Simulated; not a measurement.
**Run report: CaRe2H6, geometry relaxation (part 1 of 2)**

CaRe2H6 (Fm-3m, 9 atoms in the cell), computed with DFT PBE, scalar-relativistic, plane waves, PAW, spin-polarised.

The structure was made by a generator, so it may or may not be a known phase.

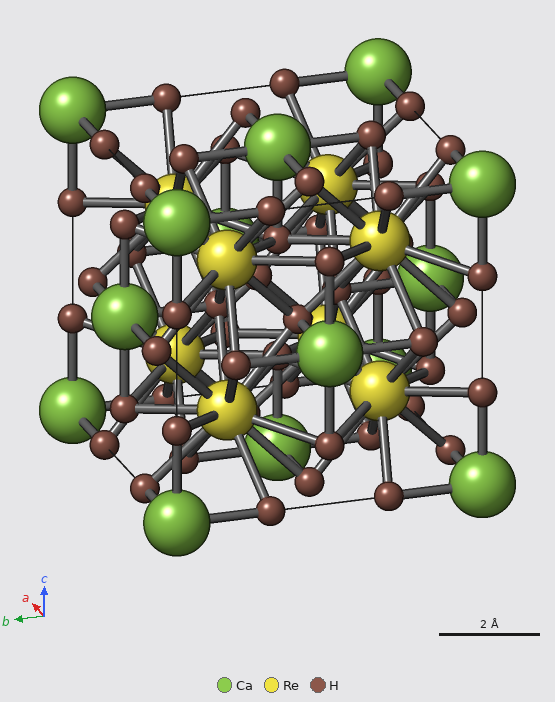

*The structure as given in the input (ball-and-stick view of the cell 4 times as large as that of the calculation, set on its symmetry axes, seen at an oblique angle). An atom can appear more than once, as a periodic image.*

## Summary

| quantity | value |
| --- | --- |
| outcome | converged |
| space group (tolerance 0.01 Å) | Fm-3m (225) |
| electrons treated | 46 |
| free energy | −23639.3127 eV |
| Fermi energy | 14.164 eV |
| gap on the k-point mesh | none (metallic) |
| net moment of the cell | 0.00 μB |
| integrated absolute moment | 0.00 μB |
| pressure | −0.04 GPa |
| final volume | 68.10 Å³ |
| largest force (length of the vector) at the end | 0.002 eV/Å |
| final cell | a = 4.584 Å, b = 4.584 Å, c = 4.584 Å, α = 60.00°, β = 60.00°, γ = 60.00° |
| hardware | 1 thread of Arm Neoverse N1, 54 GiB of memory available, shared host |
| wall time | 2.1 min |
| peak memory | 0.47 GiB |

The program warns: some starting moments were not kept. Spin–orbit coupling is left out, which matters for Re.

## The input
```yaml
crystal:
  lattice:
    - [0.0, 3.2435280215, 3.2435280215]
    - [3.2435280215, 0.0, 3.2435280215]
    - [3.2435280215, 3.2435280215, 0.0]
  atoms:
    - { symbol: Ca, position: [0.0, 0.0, 0.0] }
    - { symbol: Re, position: [0.75, 0.75, 0.75], spin: 0.58 }
    - { symbol: Re, position: [0.25, 0.25, 0.25], spin: 0.58 }
    - { symbol: H, position: [0.6937888796, 0.3062111204, 0.6937888796] }
    - { symbol: H, position: [0.3062111204, 0.3062111204, 0.6937888796] }
    - { symbol: H, position: [0.6937888796, 0.6937888796, 0.3062111204] }
    - { symbol: H, position: [0.3062111204, 0.6937888796, 0.3062111204] }
    - { symbol: H, position: [0.3062111204, 0.6937888796, 0.6937888796] }
    - { symbol: H, position: [0.6937888796, 0.3062111204, 0.3062111204] }
basis:
  ecutwfc: 420
kpoints:
  mp_grid: { grid: [10, 10, 10] }
hamiltonian:
  xc: pbe
scf:
  occupations: { method: gaussian, width: 0.1 }
output:
  forces: true
  stress: true
  eigenvalues: true
  populations: true
  write_density: true
  write_potential: true
  elf: true
  volumetric_format: npy
magnetization:
  spin_polarized: true
relax:
  adjacent_minimum: "off"
  f_tol: 0.01
  max_steps: 80
  cell: { stress_tol: 0.05 }
```

Run as:
```bash
dft run input.yaml --threads 1 --pin off --max-ram 2560MiB --backend cpu --events-out ev --progress --plain --runs-dir out
```

## Log
```
Engine: dft, aarch64-unknown-linux-gnu
Pseudopotentials: kind: paw
Pseudopotential: Ca, paw, valence charge 10, recommended cutoff 420 eV (normal), Ca.paw
Pseudopotential: Re, paw, valence charge 15, recommended cutoff 420 eV (normal), Re.paw
Pseudopotential: H, paw, valence charge 1, recommended cutoff 420 eV (normal), H.paw
Functional definition: PBE
  parameter kappa = 0.804
  parameter beta = 0.06672455060314922
  exchange = pbe_x(kappa = kappa, mu = beta*pi^2/3)
  correlation = pbe_c(beta = beta)
Crystal: 9 atoms, lattice volume = 68.247 Å³
Basis set: ecut = 420 eV, 1363 PW (Γ), exchange–correlation on 64×64×64 points (8 copies of the dense FFT grid, shifted against one another)
Bands: 33, of which v1, the nominal top of the filled ones, is band 23 counted from 1 (22 counted from 0)
Symmetry: 48 space group operations
Space group: Fm-3m (ITA 225), of the structure as read, at distance tolerance 4.1e-5 Å
Magnetic group: BNS 225.116 (UNI 1618), of the structure as read, at distance tolerance 4.1e-5 Å
k-points: 47 of 1000
Non-local potential: Ca, projectors of the file, l = 0: 3, l = 1: 2, l = 2: 2
Non-local potential: Re, projectors of the file, l = 0: 3, l = 1: 2, l = 2: 2, l = 3: 1
Non-local potential: H, projectors of the file, l = 0: 2, l = 1: 1
PAW form: soft (Blöchl's): semilocal exchange-correlation on the pseudo side does not see the compensation charge
PAW one-centre angular grid: Ca, 110 points (default); XC on 64 Gauss nodes
PAW one-centre angular grid: Re, 590 points (default); XC on 64 Gauss nodes
PAW one-centre angular grid: H, 110 points (default); XC on 64 Gauss nodes
Initial density: superposition of atomic densities (chi_scale 0.1, normalization cell, long waves kept (reshape's long-wave potential 0.01 eV rms))
Starting moments: Σ|m| = 1.16 μB on 2 of 9 sites
Initial wavefunctions: pseudopotential atomic-orbital guess
Functional: x = pbe(κ = 0.804, μ = 0.2195149727645171), c = pbe(β = 0.06672455060314922)
SCF iter   1: F=—  HF=-23644.265274 eV  |F-HF|=—  |Δ(HF+E_count)|=         —  Δρ=6.37e-2 (↑6.37e-2 ↓5.92e-2)  dr2=2.18e1  dr2_m=2.20e-2  M=0.681 μB ∫|m|=0.884 μB  β_m=0.30  ethr=3.10e-3  ⟨swp⟩=8.1  Hψ=15715  notcnv=0
Mixer restart at iter 1: flushing history
preconditioner: auto → Kerker (q_TF=auto, 2.555 Å⁻¹)  [metal: Δε(μ)=0.038 eV  Ē_g=11.094 eV  σ=0.100 eV  W_gap=0.21  n_scr=14 (ndim 8)  ℏωp=23.8 eV  f_vac=0.000  D(μ)=1.61/eV (n_scr^D=14)]
spin=Collinear: Kerker preconditioning applied to the charge; magnetization (m = ρ↑ − ρ↓) channel mixes plain (no charge-response kernel on spin).
SCF iter   2: F=—  HF=-23641.194819 eV  |F-HF|=—  |Δ(HF+E_count)|=    3.07e0  Δρ=4.02e-2 (↑4.02e-2 ↓3.59e-2)  dr2=8.44e0  dr2_m=1.26e-2  M=0.641 μB ∫|m|=0.819 μB  β_m=0.52  ethr=3.10e-3  ⟨swp⟩=2.6  Hψ=6026  notcnv=0  defer=226
SCF iter   3: F=—  HF=-23638.788889 eV  |F-HF|=—  |Δ(HF+E_count)|=    2.41e0  Δρ=8.02e-3 (↑7.88e-3 ↓8.02e-3)  dr2=2.40e-1  dr2_m=2.90e-3  M=0.529 μB ∫|m|=0.667 μB  β_m=0.64  ethr=3.10e-3  ⟨swp⟩=3.3  Hψ=6459  notcnv=0  defer=226
SCF iter   4: F=—  HF=-23639.195755 eV  |F-HF|=—  |Δ(HF+E_count)|=         —  Δρ=1.09e-2 (↑4.57e-3 ↓1.09e-2)  dr2=1.26e-1  dr2_m=2.49e-2  M=0.186 μB ∫|m|=0.268 μB  β_m=0.64  ethr=5.21e-4  ⟨swp⟩=2.1  Hψ=4318  notcnv=0  defer=253
Mixer restart at iter 4: flushing history
SCF iter   5: F=—  HF=-23639.300940 eV  |F-HF|=—  |Δ(HF+E_count)|=   1.05e-1  Δρ=6.37e-3 (↑2.34e-3 ↓6.37e-3)  dr2=5.13e-2  dr2_m=7.80e-3  M=0.116 μB ∫|m|=0.172 μB  β_m=0.82  ethr=2.73e-4  ⟨swp⟩=2.3  Hψ=4727  notcnv=0  defer=257
SCF iter   6: F=—  HF=-23639.304959 eV  |F-HF|=—  |Δ(HF+E_count)|=   4.02e-3  Δρ=1.38e-3 (↑1.38e-3 ↓1.11e-3)  dr2=3.50e-3  dr2_m=5.53e-5  M=0.019 μB ∫|m|=0.032 μB  β_m=0.90  ethr=1.11e-4  ⟨swp⟩=2.0  Hψ=5285  notcnv=0  defer=257
SCF iter   7: F=—  HF=-23639.312292 eV  |F-HF|=—  |Δ(HF+E_count)|=   7.33e-3  Δρ=6.44e-4 (↑6.44e-4 ↓3.18e-4)  dr2=4.61e-4  dr2_m=7.13e-5  M=0.016 μB ∫|m|=0.025 μB  β_m=0.95  ethr=7.60e-6  ⟨swp⟩=2.0  Hψ=5398  notcnv=0  defer=254
SCF iter   8: F=—  HF=-23639.312417 eV  |F-HF|=—  |Δ(HF+E_count)|=   1.25e-4  Δρ=1.24e-4 (↑1.24e-4 ↓6.09e-5)  dr2=1.86e-5  dr2_m=2.42e-6  M=0.003 μB ∫|m|=0.006 μB  β_m=0.98  ethr=1.00e-6  ⟨swp⟩=2.0  Hψ=4129  notcnv=0  defer=251
SCF iter   9: F=—  HF=-23639.312427 eV  |F-HF|=—  |Δ(HF+E_count)|=   9.67e-6  Δρ=1.29e-5 (↑1.05e-5 ↓1.29e-5)  dr2=1.09e-7  dr2_m=4.65e-8  M=0.001 μB ∫|m|=0.001 μB  β_m=0.99  ethr=4.04e-8  ⟨swp⟩=2.0  Hψ=4152  notcnv=0  defer=251
SCF iter  10: F=—  HF=-23639.312427 eV  |F-HF|=—  |Δ(HF+E_count)|=   2.11e-7  Δρ=5.32e-6 (↑2.80e-6 ↓5.32e-6)  dr2=5.43e-8  dr2_m=3.39e-9  M=0.000 μB ∫|m|=0.000 μB  β_m=0.99  ethr=2.38e-10  ⟨swp⟩=2.2  Hψ=5203  notcnv=0  defer=251
SCF iter  11: F=—  HF=-23639.312427 eV  |F-HF|=—  |Δ(HF+E_count)|=   7.56e-9  Δρ=1.13e-6 (↑1.13e-6 ↓8.94e-7)  dr2=7.44e-10  dr2_m=4.74e-10  M=0.000 μB ∫|m|=0.000 μB  β_m=1.00  ethr=1.18e-10  ⟨swp⟩=2.0  Hψ=4127  notcnv=0  defer=251
SCF iter  12: F=—  HF=-23639.312427 eV  |F-HF|=—  |Δ(HF+E_count)|=  4.66e-10  Δρ=3.34e-7 (↑3.34e-7 ↓1.56e-7)  dr2=2.52e-10  dr2_m=1.16e-11  M=0.000 μB ∫|m|=0.000 μB  β_m=1.00  ethr=1.62e-12  ⟨swp⟩=2.1  Hψ=4512  notcnv=0  defer=251
SCF iter  13: F=-23639.312427 eV  HF=-23639.312427 eV  |F-HF|=8.37e-11  |Δ(HF+E_count)|=  1.46e-11  Δρ=1.88e-7 (↑1.22e-7 ↓1.88e-7)  dr2=9.55e-11  dr2_m=1.13e-12  M=0.000 μB ∫|m|=0.000 μB  ethr=1.00e-12  ⟨swp⟩=10.1  Hψ=16492  notcnv=0
WARN: the starting moments were not kept: the SCF closed with an absolute magnetisation of 5.4e-6 μB, where they sum to 1.16 μB in size (2 sites). That is at most 0.1 of that sum. Measured as dr2_m measures the in/out step, that magnetisation stands 2.9e-12 eV from none, at or under the dr2_threshold of 1.0e-7 eV: it is no larger than a step whose dr2_m would equal this threshold. The system may hold no moment; this SCF shows only that its start led to no more than that. To try another start: raise the starting moments (crystal.atoms[].spin, magnetization.per_species, magnetization.initial_magnetization, or on a non-collinear deck that types none of these the spinor_matrix: blocks that start its atoms; where the total moment is fixed, keep their sum and leave initial_magnetization as it is; typed ones take the place of any that the run laid by itself, positive ones on a crystal's lanthanoids without a Hubbard term where scf.initial_density.shell_occupations: [] is typed) or, if the notice of its spin-set hold's release reads "site moments contracting" or "site moments show no strong build", lengthen the hold (scf.mixing.spin_hold: { on: { confirm: 4 } }). Each may lead to a state that holds a moment. A second SCF, from the converged charge density, with the starting moments and any scf.initial_density.shell_occupations laid on it anew, would have followed, and was not run: the deck does not ask for one (magnetization.retry_lost_moments is false, the default). To let it run, set magnetization.retry_lost_moments: true and run the deck again, where that key's refused combinations let it; where memory then withholds it, that run's warning says so.
SCF 1 converged in 13 iterations: F = -23639.312427 eV  dr2 = 9.55e-11
  greatest PAW one-centre occupation: 0.999 electrons in one spin orbital (limit 2), on the Re atom at site 2 (counted from 0), in its partial waves of l = 0
relax step   1: F+E_penalty+E_count = -23639.31242692 eV  Δ(F+E_penalty+E_count) = +0.000e0 eV  max|allowed force component| = 1.630e-2 eV/Å  Δτ_max = 0.0000 Å  P = -0.297 GPa  Ω = 68.247 Å³  (13 SCF iters, dr2 threshold 1.00e-7 eV, accepted)
Crystal: 9 atoms, lattice volume = 67.522 Å³
Initial density: handed on by an earlier stage of this run
Starting moments: Σ|m| = 1.16 μB on 2 of 9 sites; this step starts from the density that it was given
Initial wavefunctions: those handed on with the density
iter 1 solved again at ethr=1.50e-6 eV; its pass at ethr=3.10e-3 eV (dr2=6.92e-4 eV) is discarded
SCF iter   1: F=—  HF=-23639.308599 eV  |F-HF|=—  |Δ(HF+E_count)|=         —  Δρ=4.96e-4 (↑4.96e-4 ↓4.64e-4)  dr2=6.15e-4  dr2_m=3.19e-6  M=0.007 μB ∫|m|=0.008 μB  β_m=0.65  ethr=1.50e-6  ⟨swp⟩=2.0  Hψ=14456  notcnv=0
preconditioner: auto → Kerker (q_TF=auto, 2.210 Å⁻¹)  [metal: Δε(μ)=0.036 eV  Ē_g=10.611 eV  σ=0.100 eV  W_gap=0.20  n_scr=14 (ndim 8)  ℏωp=23.9 eV  f_vac=0.000  D(μ)=3.29/eV (n_scr^D=26)]
spin=Collinear: Kerker preconditioning applied to the charge; magnetization (m = ρ↑ − ρ↓) channel mixes plain (no charge-response kernel on spin).
SCF iter   2: F=—  HF=-23639.308439 eV  |F-HF|=—  |Δ(HF+E_count)|=   1.60e-4  Δρ=1.99e-4 (↑1.99e-4 ↓1.88e-4)  dr2=4.66e-5  dr2_m=2.56e-6  M=0.004 μB ∫|m|=0.005 μB  β_m=0.57  ethr=1.34e-6  ⟨swp⟩=2.4  Hψ=4227  notcnv=0
SCF iter   3: F=—  HF=-23639.308629 eV  |F-HF|=—  |Δ(HF+E_count)|=   1.90e-4  Δρ=1.37e-4 (↑9.02e-5 ↓1.37e-4)  dr2=3.38e-5  dr2_m=1.23e-6  M=0.002 μB ∫|m|=0.003 μB  β_m=0.78  ethr=1.01e-7  ⟨swp⟩=1.5  Hψ=3152  notcnv=0
SCF iter   4: F=—  HF=-23639.308793 eV  |F-HF|=—  |Δ(HF+E_count)|=   1.64e-4  Δρ=1.01e-4 (↑6.01e-5 ↓1.01e-4)  dr2=2.67e-5  dr2_m=4.87e-7  M=0.001 μB ∫|m|=0.001 μB  β_m=0.89  ethr=7.36e-8  ⟨swp⟩=2.0  Hψ=4085  notcnv=0
SCF iter   5: F=—  HF=-23639.308856 eV  |F-HF|=—  |Δ(HF+E_count)|=   6.29e-5  Δρ=1.85e-5 (↑1.09e-5 ↓1.85e-5)  dr2=5.31e-7  dr2_m=3.93e-8  M=0.000 μB ∫|m|=0.000 μB  β_m=0.87  ethr=5.81e-8  ⟨swp⟩=2.0  Hψ=5041  notcnv=0
SCF iter   6: F=—  HF=-23639.308856 eV  |F-HF|=—  |Δ(HF+E_count)|=   1.26e-8  Δρ=6.75e-6 (↑6.75e-6 ↓4.60e-6)  dr2=9.66e-8  dr2_m=1.46e-9  M=0.000 μB ∫|m|=0.000 μB  β_m=0.94  ethr=1.15e-9  ⟨swp⟩=2.0  Hψ=5098  notcnv=0
SCF iter   7: F=—  HF=-23639.308856 eV  |F-HF|=—  |Δ(HF+E_count)|=   2.77e-7  Δρ=3.08e-6 (↑3.08e-6 ↓2.26e-6)  dr2=2.83e-8  dr2_m=1.79e-10  M=0.000 μB ∫|m|=0.000 μB  β_m=0.97  ethr=2.10e-10  ⟨swp⟩=2.0  Hψ=4118  notcnv=0
SCF iter   8: F=-23639.308856 eV  HF=-23639.308856 eV  |F-HF|=1.11e-9  |Δ(HF+E_count)|=   4.20e-8  Δρ=7.23e-7 (↑7.23e-7 ↓4.34e-7)  dr2=1.35e-9  dr2_m=2.22e-11  M=0.000 μB ∫|m|=0.000 μB  ethr=6.15e-11  ⟨swp⟩=5.0  Hψ=15495  notcnv=0
the starting moments were not kept: the SCF closed with an absolute magnetisation of 2.3e-5 μB, where they sum to 1.16 μB in size (2 sites). That is at most 0.1 of that sum. Measured as dr2_m measures the in/out step, that magnetisation stands 5.3e-11 eV from none, at or under the dr2_threshold of 2.2e-7 eV: it is no larger than a step whose dr2_m would equal this threshold.
SCF 2 converged in 8 iterations: F = -23639.308856 eV  dr2 = 1.35e-9
relax step   2: F+E_penalty+E_count = -23639.30885621 eV  Δ(F+E_penalty+E_count) = +3.571e-3 eV  max|allowed force component| = 8.765e-2 eV/Å  Δτ_max = 0.0140 Å  P = +0.962 GPa  Ω = 67.522 Å³  energy of the carried Pulay correction = +8.802e-4 eV  (8 SCF iters, dr2 threshold 2.21e-7 eV, rejected (line search))
Crystal: 9 atoms, lattice volume = 68.100 Å³
iter 1 solved again at ethr=9.00e-7 eV; its pass at ethr=3.10e-3 eV (dr2=4.14e-4 eV) is discarded
SCF iter   1: F=—  HF=-23639.312687 eV  |F-HF|=—  |Δ(HF+E_count)|=         —  Δρ=3.90e-4 (↑3.90e-4 ↓3.69e-4)  dr2=3.71e-4  dr2_m=1.91e-6  M=-0.005 μB ∫|m|=0.006 μB  β_m=0.65  ethr=9.00e-7  ⟨swp⟩=2.0  Hψ=14459  notcnv=0
preconditioner: auto → Kerker (q_TF=auto, 2.206 Å⁻¹)  [metal: Δε(μ)=0.023 eV  Ē_g=10.559 eV  σ=0.100 eV  W_gap=0.13  n_scr=14 (ndim 8)  ℏωp=23.8 eV  f_vac=0.000  D(μ)=3.40/eV (n_scr^D=26)]
spin=Collinear: Kerker preconditioning applied to the charge; magnetization (m = ρ↑ − ρ↓) channel mixes plain (no charge-response kernel on spin).
SCF iter   2: F=—  HF=-23639.312604 eV  |F-HF|=—  |Δ(HF+E_count)|=   8.26e-5  Δρ=1.61e-4 (↑1.61e-4 ↓1.53e-4)  dr2=3.06e-5  dr2_m=1.63e-6  M=-0.003 μB ∫|m|=0.004 μB  β_m=0.57  ethr=8.07e-7  ⟨swp⟩=2.5  Hψ=4386  notcnv=0
SCF iter   3: F=—  HF=-23639.312730 eV  |F-HF|=—  |Δ(HF+E_count)|=   1.25e-4  Δρ=1.12e-4 (↑7.30e-5 ↓1.12e-4)  dr2=2.38e-5  dr2_m=8.04e-7  M=-0.002 μB ∫|m|=0.002 μB  β_m=0.79  ethr=6.64e-8  ⟨swp⟩=1.8  Hψ=3200  notcnv=0
SCF iter   4: F=—  HF=-23639.312834 eV  |F-HF|=—  |Δ(HF+E_count)|=   1.05e-4  Δρ=8.07e-5 (↑4.65e-5 ↓8.07e-5)  dr2=1.68e-5  dr2_m=3.47e-7  M=-0.001 μB ∫|m|=0.001 μB  β_m=0.89  ethr=5.17e-8  ⟨swp⟩=2.0  Hψ=4097  notcnv=0
SCF iter   5: F=—  HF=-23639.312869 eV  |F-HF|=—  |Δ(HF+E_count)|=   3.42e-5  Δρ=1.29e-5 (↑8.85e-6 ↓1.29e-5)  dr2=2.08e-7  dr2_m=2.50e-8  M=-0.000 μB ∫|m|=0.000 μB  β_m=0.89  ethr=3.66e-8  ⟨swp⟩=2.0  Hψ=5035  notcnv=0
SCF iter   6: F=—  HF=-23639.312868 eV  |F-HF|=—  |Δ(HF+E_count)|=   1.22e-7  Δρ=5.62e-6 (↑5.62e-6 ↓3.69e-6)  dr2=6.89e-8  dr2_m=1.15e-9  M=-0.000 μB ∫|m|=0.000 μB  β_m=0.94  ethr=4.52e-10  ⟨swp⟩=2.0  Hψ=5120  notcnv=0
SCF iter   7: F=—  HF=-23639.312869 eV  |F-HF|=—  |Δ(HF+E_count)|=   1.59e-7  Δρ=2.72e-6 (↑2.72e-6 ↓1.88e-6)  dr2=2.09e-8  dr2_m=1.89e-10  M=-0.000 μB ∫|m|=0.000 μB  β_m=0.97  ethr=1.50e-10  ⟨swp⟩=2.0  Hψ=4104  notcnv=0
SCF iter   8: F=—  HF=-23639.312869 eV  |F-HF|=—  |Δ(HF+E_count)|=   3.06e-8  Δρ=4.77e-7 (↑4.77e-7 ↓2.10e-7)  dr2=2.51e-10  dr2_m=3.62e-11  M=-0.000 μB ∫|m|=0.000 μB  β_m=0.99  ethr=4.55e-11  ⟨swp⟩=2.0  Hψ=4845  notcnv=0
SCF iter   9: F=—  HF=-23639.312869 eV  |F-HF|=—  |Δ(HF+E_count)|=  7.24e-10  Δρ=7.18e-8 (↑6.41e-8 ↓7.18e-8)  dr2=3.89e-13  dr2_m=2.77e-12  M=-0.000 μB ∫|m|=0.000 μB  β_m=0.99  ethr=1.00e-12  ⟨swp⟩=2.1  Hψ=4237  notcnv=0
SCF iter  10: F=-23639.312869 eV  HF=-23639.312869 eV  |F-HF|=1.46e-11  |Δ(HF+E_count)|=  1.46e-11  Δρ=1.48e-8 (↑1.48e-8 ↓7.51e-9)  dr2=4.87e-13  dr2_m=1.76e-14  M=-0.000 μB ∫|m|=0.000 μB  ethr=1.00e-12  ⟨swp⟩=3.0  Hψ=10390  notcnv=0
the starting moments were not kept: the SCF closed with an absolute magnetisation of 7.0e-7 μB, where they sum to 1.16 μB in size (2 sites). That is at most 0.1 of that sum. Measured as dr2_m measures the in/out step, that magnetisation stands 4.5e-14 eV from none, at or under the dr2_threshold of 9.0e-11 eV: it is no larger than a step whose dr2_m would equal this threshold.
SCF 3 converged in 10 iterations: F = -23639.312869 eV  dr2 = 4.87e-13
relax step   3: F+E_penalty+E_count = -23639.31286868 eV  Δ(F+E_penalty+E_count) = -4.418e-4 eV  max|allowed force component| = 1.974e-3 eV/Å  Δτ_max = 0.0025 Å  P = -0.042 GPa  Ω = 68.100 Å³  energy of the carried Pulay correction = +1.777e-4 eV  (10 SCF iters, accepted)
Initial wavefunctions: pseudopotential atomic-orbital guess (no wavefunctions were taken with the density)
iter 1 solved again at ethr=1.69e-6 eV; its pass at ethr=3.10e-3 eV (dr2=7.76e-4 eV) is discarded
```
